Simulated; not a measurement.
# LuBrO seen along its three axes

LuBrO (space group P4/nmm, No. 129), with a = 3.687 Å and c = 8.115 Å. The picture shows the structure after relaxing cell and atoms with LDA.

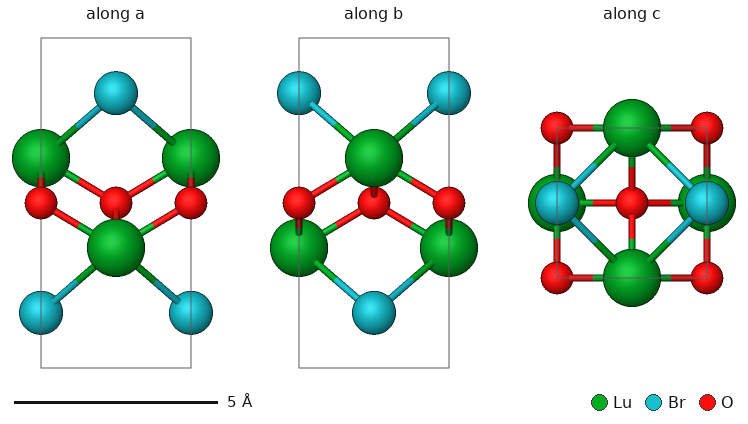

Down c the outline of the cell is a square, 3.69 Å on a side. The other two views show the cell's height c = 8.12 Å.

Atoms that lie behind one another merge in such a view: the 13 balls drawn show at 9 places down a, 9 places down b and 9 places down c.

The structure is taken as given: this run doesn't tell whether it is the form that the compound takes at room conditions.

Cost of the run (cell relaxation, LDA, LuBrO, 6 atoms, k-mesh 7×7×3, cutoff 420 eV): 76 s of wall time on 1 thread of Arm Neoverse V1, shared host.
